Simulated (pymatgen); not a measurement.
# The Debye–Waller factor in a powder pattern: P₄S₃I₂

P₄S₃I₂, orthorhombic, space group Pnma (No. 62); a = 9.399 Å, b = 16.343 Å and c = 6.657 Å. The lines were computed for Mo Kα radiation (0.7107 Å) by kinematic theory, once with the atoms at rest and then with B factors that average 1.27 Å², 2.53 Å² and 5.07 Å². Each pattern is scaled to its strongest line; the right panel compares each line with its height for atoms at rest, relative to the line at the lowest angle.

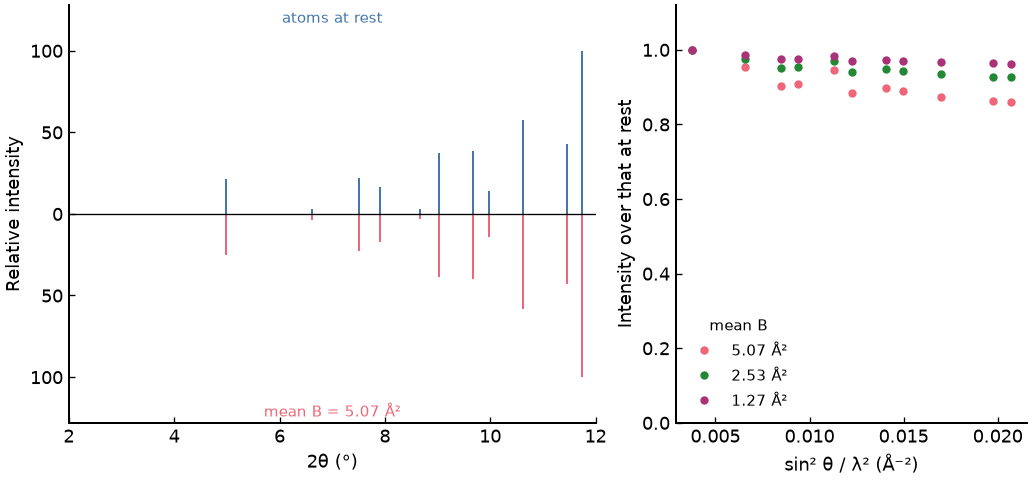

Thermal motion leaves every line where it is and weakens it by exp(−2B sin² θ/λ²), the more the higher the angle. (221) at 11.74°, the line at the highest angle that all runs share, keeps 86 % of its intensity when B averages 5.07 Å², measured against (020) at 4.99°. The formula with that mean B gives 84 %.

Wall times of the underlying runs (pymatgen, X-ray powder pattern, P4S3I2): 4 runs, 3.1 to 5 s each, on 1 thread of Arm Neoverse N1, shared host.
